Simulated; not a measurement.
# From HSE06 to G0W0: CsCu2I3 (Cmcm)

How far does one-shot GW move the HSE06 gap of CsCu2I3 (Cmcm)?

Calculated with the unnamed code; HSE06, then G0W0 on it, plane waves, PAW.

In doubt: masses and optical values from hybrid runs of this build are listed as unsure (step 3), which bears on the screening that GW takes from such a start; one-shot GW on d or f shells is unsure (step 3), so the values of those runs are not to be relied on.

## Step 1: Starting point

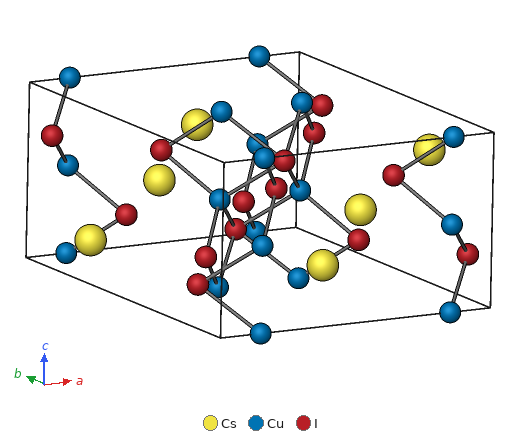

The starting structure, seen slightly off an axis (caesium yellow, copper blue, iodine red). This picture shows the conventional cell, with its axes. Some periodic images of atoms are drawn too.

The cell and positions come from the Crystallography Open Database and are kept as given unless a step says otherwise. Spin-orbit coupling is left out unless a step names it. The default PAW set here is soft_2. Its files were made with PBE.

## Step 2: The starting point: HSE06

The screened hybrid is the usual rung above semilocal functionals: a quarter of exact exchange, cut off beyond a few ångström.

This step: DFT, HSE06, plane waves, PAW.

File input.yaml:

```yaml
crystal:
  lattice:
    - [5.27395, -6.58625, 0.0]
    - [5.27395, 6.58625, 0.0]
    - [0.0, 0.0, 6.09718]
  atoms:
    - { symbol: Cs, position: [0.3278, 0.6722, 0.25] }
    - { symbol: Cs, position: [0.6722, 0.3278, 0.75] }
    - { symbol: Cu, position: [0.851, 0.851, 0.0] }
    - { symbol: Cu, position: [0.149, 0.149, 0.5] }
    - { symbol: Cu, position: [0.149, 0.149, 0.0] }
    - { symbol: Cu, position: [0.851, 0.851, 0.5] }
    - { symbol: I, position: [0.8796, 0.1204, 0.25] }
    - { symbol: I, position: [0.1204, 0.8796, 0.75] }
    - { symbol: I, position: [0.836, 0.598, 0.25] }
    - { symbol: I, position: [0.164, 0.402, 0.75] }
    - { symbol: I, position: [0.598, 0.836, 0.75] }
    - { symbol: I, position: [0.402, 0.164, 0.25] }
kpoints:
  mp_grid: { grid: [2, 2, 2] }
  band_path:
    path:
      - [0.0, 0.0, 0.0]
      - [-0.5, 0.5, 0.0]
      - [-0.41030077, 0.58969923, 0.0]
      - [0.41030077, 0.41030077, 0.0]
      - [0.0, 0.0, 0.5]
      - [0.41030077, 0.41030077, 0.5]
      - [-0.41030077, 0.58969923, 0.5]
      - [-0.5, 0.5, 0.5]
    npoints: 1
hamiltonian:
  xc: hse06
scf:
  occupations: { method: fixed }
  n_extra_bands: 8
output:
  eigenvalues: true
```

The run is started by

```
$ dft run input.yaml --threads 24 --pin off --max-ram 82944MiB --backend cuda --events-out ev --progress --plain --runs-dir out --devices 1 --max-vram 78GiB
```

Numbers of over 12 decimals in the logs are rounded to 6 here.

The program printed:

```text
scf.n_extra_bands = 8 over 98 filled bands (N_el = 196.0): the run solves 106 bands
GPUs: using 1 of 1 available (devices: 1).
Engine: dft, aarch64-unknown-linux-gnu
Pseudopotentials: kind: paw
Pseudopotential: Cs, paw, valence charge 9, recommended cutoff 420 eV (normal), Cs.paw
Pseudopotential: Cu, paw, valence charge 19, recommended cutoff 420 eV (normal), Cu.paw
Pseudopotential: I, paw, valence charge 17, recommended cutoff 420 eV (normal), I.paw
Functional definition: HSE06
  parameter a = 0.25
  parameter omega = 0.11/bohr
  exchange = pbe_x - a*pbe_x_sr(omega) + a*exact_x_sr(omega)
  correlation = pbe_c
davidson cushion auto → on  (no smearing: the cushion is to keep the highest requested band from converging to the state above it; pin scf.eigensolver.cushion to override)
[...]
Crystal: 12 atoms, lattice volume = 423.578 Å³
Basis set: ecut = 420 eV, 8275 PW (Γ)
Bands: 106, of which v1, the nominal top of the filled ones, is band 98 counted from 1 (97 counted from 0)
Symmetry: 8 space group operations
Space group: Cmcm (ITA 63), of the structure as read, at distance tolerance 7.5e-5 Å
k-points: 6 of 8
Non-local potential: Cs, projectors of the file, l = 0: 3, l = 1: 2, l = 2: 2, l = 3: 2
Non-local potential: Cu, projectors of the file, l = 0: 3, l = 1: 2, l = 2: 3, l = 3: 1
Non-local potential: I, projectors of the file, l = 0: 2, l = 1: 2, l = 2: 2, l = 3: 2
PAW form: soft (Blöchl's): semilocal exchange-correlation on the pseudo side does not see the compensation charge
PAW frozen core: Cs, regenerated for the run's functional, and the local potential with it (the file was generated under x = pbe(κ = 0.804, μ = 0.219515), c = pbe(β = 0.066725))
PAW frozen core: Cu, regenerated for the run's functional, and the local potential with it (the file was generated under x = pbe(κ = 0.804, μ = 0.219515), c = pbe(β = 0.066725))
PAW frozen core: I, regenerated for the run's functional, and the local potential with it (the file was generated under x = pbe(κ = 0.804, μ = 0.219515), c = pbe(β = 0.066725))
PAW one-centre angular grid: Cs, 194 points (default); XC on 96 Gauss nodes
PAW one-centre angular grid: Cu, 590 points (default); XC on 64 Gauss nodes
PAW one-centre angular grid: I, 590 points (default); XC on 96 Gauss nodes
Initial density: superposition of atomic densities (neutral atoms: chi_scale 0, normalization atom), corrected by the library's trained network
Initial wavefunctions: pseudopotential atomic-orbital guess
[...]
Functional: x = pbe(κ = 0.804, μ = 0.219515), c = pbe(β = 0.066725), warm-up for x = pbe(κ = 0.804, μ = 0.219515) + 0.25 (exact − pbe) at short range (hse, ω = 0.207870 Å⁻¹), c = pbe(β = 0.066725); HSE06 as pw.x's `hse` composes it (authors' and Libxc's form: `xc: wpbeh`)
SCF iter   1: F=—  HF=-82927.033060 eV  |F-HF|=—  |Δ(HF+E_count)|=         —  Δρ=8.56e-4  dr2=2.68e-3  ethr=1.77e-3  ⟨swp⟩=10.7  Hψ=2824  notcnv=0
preconditioner: auto → none  [insulator: Δε(μ)=1.976 eV  Ē_g=7.809 eV  n_scr=96 (ndim 8)  ℏωp=18.0 eV  f_vac=0.163]
SCF iter   2: F=—  HF=-82927.040002 eV  |F-HF|=—  |Δ(HF+E_count)|=   6.94e-3  Δρ=7.98e-4  dr2=1.67e-3  ethr=1.37e-6  ⟨swp⟩=7.2  Hψ=2829  notcnv=0  defer=39
[...]
SCF iter   4: F=-82927.040237 eV  HF=-82927.040119 eV  |F-HF|=1.18e-4  |Δ(HF+E_count)|=   1.50e-4  Δρ=1.78e-4  dr2=7.73e-5  ethr=3.74e-7  ⟨swp⟩=3.0  Hψ=1561  notcnv=0
SCF 1 stopped early in 4 iterations: F = -82927.040237 eV  dr2 = 7.73e-5
  greatest PAW one-centre occupation: 1.000 electrons in one spin orbital (limit 2), on the Cu atom at site 3 (counted from 0), in its partial waves of l = 0
[...]
hybrid outer 1: dexx = +8.007e-2 eV, tail = 5.79e-4 eV
[...]
SCF 3 converged in 4 iterations: F = -82963.023404 eV  dr2 = 5.55e-8
[...]
hybrid outer 2: dexx = +5.067e-6 eV, tail = 4.17e-7 eV, Δε = 8.81e-3 eV (about 3.67e-4 eV left of the loop's levels)
[...]
E_xc         = -1179.227552
  E_vxc        = -1179.368483  (∫ρ·V_xc dr)
  E_exx        = -772.181822  (= α·E_x^exact, valence–valence)
  E_paw        = -45322.616585  (= ΣΔE_a)
  E_vpaw       = -3805.393799  (= ΣTr[D̂ρ^β])
  E_aug_tail   = 0.001097  (compensation charges beyond the density's cutoff)
  E_ewald      = -15935.267565
  E_core_change = -3.361791  (= ΣΔE_core)
  E_smearing   = -0.000000  (= −TS)
  E_closure    = -0.000000  (closes the sum)
  Σ components = -82963.023404   (vs F -82963.023404, Δ=0.00e0)
--- Band table (eV; the first three rows and the last of 6) ---
  k-point 0: bands = ["-110.7892", "-110.7891", "-110.7889", "-110.7887", "-66.6642", "-66.6641", "-66.6562", "-66.6560", "-66.6510", "-66.6508", "-66.6485", "-66.6480", "-66.6469", "-66.6468", "-66.6466", "-66.6464", "-41.9057", "-41.9055", "-41.9010", "-41.9010", "-41.8985", "-41.8984", "-41.8928", "-41.8928", "-41.8876", "-41.8875", "-41.4027", "-41.4027", "-41.4025", "-41.4025", "-41.4010", "-41.4010", "-41.4010" [...]
  k-point 1: bands = ["-110.7890", "-110.7890", "-110.7889", "-110.7889", "-66.6602", "-66.6602", "-66.6601", "-66.6601", "-66.6509", "-66.6509", "-66.6482", "-66.6482", "-66.6467", "-66.6467", "-66.6466", "-66.6466", "-41.9056", "-41.9056", "-41.9010", "-41.9010", "-41.8984", "-41.8984", "-41.8928", "-41.8928", "-41.8876", "-41.8876", "-41.4026", "-41.4026", "-41.4026", "-41.4026", "-41.4010", "-41.4010", "-41.4010" [...]
  k-point 2: bands = ["-110.7892", "-110.7891", "-110.7888", "-110.7887", "-66.6642", "-66.6641", "-66.6562", "-66.6560", "-66.6510", "-66.6508", "-66.6485", "-66.6480", "-66.6469", "-66.6468", "-66.6465", "-66.6464", "-41.9057", "-41.9055", "-41.9010", "-41.9010", "-41.8985", "-41.8984", "-41.8928", "-41.8928", "-41.8876", "-41.8875", "-41.4027", "-41.4027", "-41.4025", "-41.4025", "-41.4010", "-41.4010", "-41.4010" [...]
  k-point 5: bands = ["-110.7891", "-110.7891", "-110.7889", "-110.7889", "-66.6602", "-66.6602", "-66.6601", "-66.6601", "-66.6509", "-66.6509", "-66.6483", "-66.6483", "-66.6467", "-66.6467", "-66.6466", "-66.6466", "-41.9056", "-41.9056", "-41.9010", "-41.9010", "-41.8985", "-41.8985", "-41.8928", "-41.8928", "-41.8876", "-41.8876", "-41.4026", "-41.4026", "-41.4026", "-41.4026", "-41.4010", "-41.4010", "-41.4010" [...]
```

Elapsed: 13 s, on 1 × NVIDIA GB200 (shared by 2 runs) with 24 threads of Arm Neoverse V2, shared host; peak memory 1.9 GiB; 97 s of CPU time.

This step gave:

| Quantity | Value |
| --- | --- |
| gap | 3.363 eV |
| valence top at | Γ |
| conduction bottom at | Γ |
| least direct gap | 3.363 eV |
| exact-exchange fraction | 0.25 |

The gap is direct, at Γ.

## Step 3: One-shot GW

Now the one-shot GW correction: screening in the RPA, then the self-energy of the levels asked for.

This step: G0W0 on HSE06, plane waves, PAW.

input.yaml, the sections that differ from step 2:

```yaml
kpoints:
  mp_grid: { grid: [2, 2, 2] }
scf:
  occupations: { method: fixed }
gw:
  n_empty_bands: 447
  ecut_chi: 60
  qp_bands: [v4, c4]
  qp_kpoints: band_edges
  screening: { model: contour_deformation }
# crystal, hamiltonian: as in step 2
# output: removed
```

The program printed:

```text
GPUs: using 1 of 1 available (devices: 1).
[...]
Crystal: 12 atoms, lattice volume = 423.578 Å³
Basis set: ecut = 420 eV, 8275 PW (Γ)
Bands: 118, of which v1, the nominal top of the filled ones, is band 98 counted from 1 (97 counted from 0)
[... 1 set-up line as in the run before ...]
[...]
k-points: 6 of 8
[...]
SCF iter   1: F=—  HF=-82927.034667 eV  |F-HF|=—  |Δ(HF+E_count)|=         —  Δρ=8.77e-4  dr2=2.78e-3  ethr=1.77e-3  ⟨swp⟩=11.2  Hψ=3441  notcnv=0
[...]
SCF iter   2: F=—  HF=-82927.040067 eV  |F-HF|=—  |Δ(HF+E_count)|=   5.40e-3  Δρ=8.52e-4  dr2=2.03e-3  ethr=1.42e-6  ⟨swp⟩=7.7  Hψ=3201  notcnv=0
[...]
SCF iter   4: F=-82927.040235 eV  HF=-82927.040119 eV  |F-HF|=1.15e-4  |Δ(HF+E_count)|=   1.66e-4  Δρ=1.76e-4  dr2=7.60e-5  ethr=3.66e-7  ⟨swp⟩=3.0  Hψ=1780  notcnv=0
SCF 1 stopped early in 4 iterations: F = -82927.040235 eV  dr2 = 7.60e-5
[...]
Exchange kernel: α = 0.2500, screened, ω = 0.2079 Å⁻¹, Wigner–Seitz truncation, v(0) = 1019.9034 eV·Å³, q-mesh 2×2×2, nearest image of the exchange supercell L = 12.19 Å, pair-density grid 40×40×30, without the augmentation charges, whose exchange is taken in its separable form by FFT convolution over the k-point mesh (sized by the pseudopotential files, 60×60×45 at the most), smooth part of the exact exchange by density-matrix convolution in up to 5.51 GiB of GPU memory as planned if the GPU has room (build and FFT work areas not counted)
Frozen-core exchange: fock
[...]
hybrid outer 1: dexx = +6.929e-2 eV, tail = 5.11e-4 eV
[...]
SCF 3 converged in 4 iterations: F = -82963.023404 eV  dr2 = 4.74e-8
[...]
guard bands above this table: 11 of the run's 118 bands. The solve was not asked for them (output.publish_guard_bands: true or output.eigenvalues: true publishes all)
--- G₀W₀: contour deformation, 6 samples at zero and on the imaginary axis and 1 off it, 8 q-points, 447 empty bands' worth ---
  eigenvalues of the whole cell's RPA ε∞ on this k-mesh (on a slab, of 1 + 4πα/V) = 3.4243, 3.4668, 3.5161; static W/v taken at q = 0 is 0.287657
  bands read: the sum over 545 bands ends inside a degenerate multiplet in 3 slots, whose members it reads at an even weight; the widest, k=1: bands 545 to 546 (counted from 1) at 1/2 each
  gw.qp_kpoints: band_edges: 6 of 6 stored k-points solved, in 1 pass; an edge of the gap read off the rows below is read off those points alone
    ik  band        ε_KS         Σx   Σc(E_QP)       V_xc       Z   E_QP_lin       E_QP  E_QP is
     0    95      4.6969   -28.8102     3.8420   -24.7750  0.7797     4.5032     4.5037  root
     0    96      5.2344   -30.4195     3.8534   -26.4362  0.7826     5.1044     5.1046  root
     0    97      5.2953   -28.1954     3.4620   -24.5863  0.7888     5.1479     5.1482  root
     0    98      5.4656   -30.1653     3.7189   -26.3363  0.7856     5.3554     5.3556  root
     0    99      8.8283    -6.4360    -3.3110   -10.2192  0.8406     9.3025     9.3005  root
     0   100      9.6757    -7.0048    -2.9052   -10.3022  0.8374    10.0693    10.0680  root
     0   101      9.8914    -6.9827    -2.8581   -10.2209  0.8382    10.2728    10.2715  root
     0   102      9.9264    -7.0478    -3.2174   -10.8322  0.8312    10.4964    10.4933  root
     1    95      4.9468   -31.6673     4.1994   -27.3477  0.7754     4.8264     4.8267  root
     1    96      4.9468   -31.6673     4.1994   -27.3477  0.7754     4.8264     4.8267  root
     1    97      4.9781   -31.8894     4.2239   -27.5549  0.7749     4.8674     4.8676  root
     1    98      4.9781   -31.8894     4.2239   -27.5549  0.7749     4.8674     4.8676  root
     1    99      9.5581    -6.7594    -3.3067   -10.6225  0.8340    10.1174    10.1145  root
     1   100      9.5581    -6.7594    -3.3067   -10.6225  0.8340    10.1174    10.1145  root
     1   101      9.8512    -7.3494    -3.3357   -11.3039  0.8311    10.4737    10.4700  root
     1   102      9.8512    -7.3494    -3.3357   -11.3039  0.8311    10.4737    10.4700  root
     2    95      4.6787   -32.2133     4.4215   -27.6464  0.7695     4.5331     4.5334  root
     2    96      4.8805   -29.6906     3.9003   -25.6199  0.7801     4.7098     4.7101  root
     2    97      5.1455   -30.9469     3.9930   -26.8223  0.7796     5.0138     5.0140  root
     2    98      5.3438   -30.0104     3.7446   -26.1453  0.7845     5.2232     5.2234  root
     2    99      9.8667    -7.3682    -3.3966   -11.3488  0.8313    10.4540    10.4506  root
     2   100     10.0419    -7.5280    -3.1296   -11.1820  0.8312    10.5689    10.5663  root
     2   101     10.2010    -7.5630    -3.3632   -11.5783  0.8267    10.8574    10.8531  root
     2   102     10.3358    -8.2802    -3.4893   -12.4944  0.8234    11.0661    11.0607  root
     3    95      4.8994   -33.1937     4.4652   -28.6307  0.7707     4.8015     4.8016  root
     3    96      4.8994   -33.1937     4.4652   -28.6307  0.7707     4.8015     4.8016  root
     3    97      4.9774   -31.8809     4.2199   -27.5434  0.7752     4.8597     4.8599  root
     3    98      4.9774   -31.8809     4.2199   -27.5434  0.7752     4.8597     4.8599  root
     3    99     10.0446    -7.7673    -3.4228   -11.8426  0.8276    10.7014    10.6971  root
     3   100     10.0446    -7.7673    -3.4228   -11.8426  0.8276    10.7014    10.6971  root
     3   101     10.4896    -7.6701    -3.4355   -11.7568  0.8267    11.1452    11.1408  root
     3   102     10.4896    -7.6701    -3.4355   -11.7568  0.8267    11.1452    11.1408  root
     4    95      4.5292   -33.0718     4.6481   -28.2838  0.7651     4.3890     4.3893  root
     4    96      4.6337   -28.1450     3.7488   -24.1778  0.7808     4.4148     4.4154  root
     4    97      5.1584   -30.9060     3.9780   -26.7969  0.7796     5.0271     5.0273  root
     4    98      5.1906   -31.0022     3.9827   -26.8911  0.7802     5.0620     5.0623  root
     4    99     10.1450    -7.6471    -3.5286   -11.8950  0.8253    10.8695    10.8643  root
     4   100     10.2054    -7.1388    -3.3331   -11.0236  0.8321    10.7602    10.7571  root
     4   101     10.4031    -6.7006    -3.1777   -10.2897  0.8355    10.8161    10.8144  root
     4   102     10.4068    -6.8457    -3.4253   -10.8915  0.8280    11.0312    11.0272  root
     5    95      4.8826   -31.2519     4.1536   -26.9643  0.7759     4.7484     4.7487  root
     5    96      4.8826   -31.2519     4.1536   -26.9643  0.7759     4.7484     4.7487  root
     5    97      5.0138   -32.7796     4.3408   -28.3332  0.7736     4.9081     4.9083  root
     5    98      5.0138   -32.7796     4.3408   -28.3332  0.7736     4.9081     4.9083  root
     5    99     10.7010    -7.0136    -3.4942   -11.1591  0.8278    11.3567    11.3522  root
     5   100     10.7010    -7.0136    -3.4942   -11.1591  0.8278    11.3567    11.3522  root
     5   101     10.8478    -6.1486    -3.3378    -9.9868  0.8307    11.3508    11.3482  root
     5   102     10.8478    -6.1486    -3.3378    -9.9868  0.8307    11.3508    11.3482  root
```

Elapsed: 31 s, on 1 × NVIDIA GB200 (shared by 2 runs) with 24 threads; peak memory 2.8 GiB.

This step gave:

```
bands summed                                 : 545
RPA ε∞ on this mesh (eigenvalues)            : 3.424, 3.467, 3.516
plane waves in the screening matrix          : 461
q-points in the mesh                         : 8
G0W0 gap on the mesh                         : 3.945 eV
k of the valence top                         : 0, 0, 0
k of the conduction bottom                   : 0, 0, 0
starting gap on the mesh                     : 3.363 eV
Z at the valence top                         : 0.7856
Z at the conduction bottom                   : 0.8406
least direct G0W0 gap on the computed points : 3.945 eV
```

The gap on the mesh goes from 3.36 eV to 3.94 eV, a correction of +0.58 eV. Between the two edge states, bare exchange in place of the xc potential would open the gap by 7.61 eV, and correlation takes back 7.03 eV.

Limits: finite bands, cutoff and mesh; d shell near the gap, gap tends to lie low; no spin-orbit coupling; coarse k mesh. v1 is the top filled band, c1 the lowest empty one. The levels before and after the correction (eV, zero at the valence-band top of each column):

|  | conduction bottom | valence top |
| --- | --- | --- |
| HSE06 | 3.36 | 0.00 |
| G0W0 | 3.94 | 0.00 |

|  | level | occupation | energy (eV) |
| --- | --- | --- | --- |
| HSE06 | Γ v4 | 2 | -0.769 |
| HSE06 | Γ v3 | 2 | -0.231 |
| HSE06 | Γ v2 | 2 | -0.170 |
| HSE06 | Γ v1 | 2 | 0.000 |
| HSE06 | Γ c1 | 0 | 3.363 |
| HSE06 | Γ c2 | 0 | 4.210 |
| HSE06 | Γ c3 | 0 | 4.426 |
| HSE06 | Γ c4 | 0 | 4.461 |
| G0W0 | Γ v4 | 2 | -0.852 |
| G0W0 | Γ v3 | 2 | -0.251 |
| G0W0 | Γ v2 | 2 | -0.207 |
| G0W0 | Γ v1 | 2 | 0.000 |
| G0W0 | Γ c1 | 0 | 3.945 |
| G0W0 | Γ c2 | 0 | 4.712 |
| G0W0 | Γ c3 | 0 | 4.916 |
| G0W0 | Γ c4 | 0 | 5.138 |

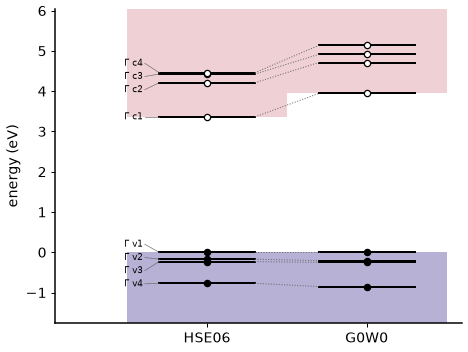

Levels before and after the correction. Shaded: valence and conduction bands. Filled marks are occupied levels, open marks empty ones.

Mean over the mesh in bins of 0.25 1/Å. Static inverse dielectric function, diagonal against length of q+G:

| length of q+G (Å⁻¹) | static inverse dielectric function, diagonal |
| --- | --- |
| 0.47 | 0.352 |
| 0.72 | 0.405 |
| 1.01 | 0.483 |
| 1.25 | 0.542 |
| 1.53 | 0.611 |
| 1.76 | 0.665 |
| 2.00 | 0.717 |
| 2.24 | 0.761 |
| 2.50 | 0.801 |
| 2.76 | 0.835 |
| 3.01 | 0.865 |
| 3.25 | 0.890 |
| 3.49 | 0.911 |
| 3.74 | 0.931 |
| 3.92 | 0.942 |

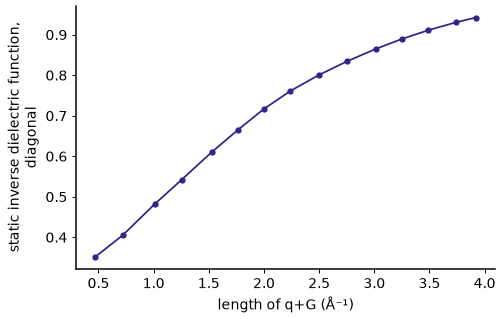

Static inverse dielectric function, diagonal, plotted against length of q+G.

The parts of the quasiparticle energy at the two band edges (eV; QP = start + Σx + Σc − Vxc):

| run | edge | start | Σx | Σc | Vxc | Z | QP |
| --- | --- | --- | --- | --- | --- | --- | --- |
| G0W0 | valence top | 5.47 | -30.17 | 3.72 | -26.34 | 0.79 | 5.36 |
| G0W0 | conduction bottom | 8.83 | -6.44 | -3.31 | -10.22 | 0.84 | 9.30 |

For a hybrid start, Vxc holds its share of exact exchange.

## Step 4: What came out

```json
{"HSE06 gap": "3.36 eV, direct", "G0W0 gap on the mesh": "3.94 eV, from k = Γ to k = Γ", "GW settings": "2×2×2 mesh, 447 empty bands, screening to 60 eV", "known limits": "not at the basis limit; d shell near the gap, gap tends to lie low; no spin-orbit coupling; coarse k mesh"}
```

**Reading.** The correction moves the gap on the mesh from 3.36 eV to 3.94 eV (+0.58 eV): the valence edge shifts by −0.11 eV and the conduction edge by +0.47 eV on the run's own scale. Z is 0.79 and 0.84 at the edges, as usual for well-defined quasiparticles. The GW step took 31 s, about 2.3 times the 13 s of the HSE06 step. Bands and cutoff are finite, so the gap is not at the basis limit. The miss can reach some tenths of an eV and take either sign; the mesh is an error of its own. The 2×2×2 mesh is coarse for this cell (its supercell is 12 Å along the shortest edge). The RPA ε∞ on it, from the HSE06 start, is 3.42, 3.47 and 3.52; such meshes misread the long-range screening, most where the gap is narrow. A d shell, filled or nearly so, lies near the gap. One-shot GW converges very slowly in bands there, not always from below, and on a semilocal start the gap tends to come out low; starts rich in exact exchange can overshoot instead. The many-body steps are scalar-relativistic: spin-orbit coupling is not in them.

[Paths, hosts, dates, memory and timing lines, banners, echoed tables and standing remarks are left out of the program output.]

[Logs are printed without paths, hosts, clocks, repeated set-up lines and the standing remarks that a program may print on its own settings, such as how far it seeks lower states.]

[Runs of the session that timed out or met a known fault of the program may be left out.]

[Cells called generated may have been cut or substituted from an entry of the Crystallography Open Database or the Materials Project.]

[Hosts, paths, dates, database ids (printed as entryN), source tags and the programs' standing remarks are cut or masked in the printed files.]
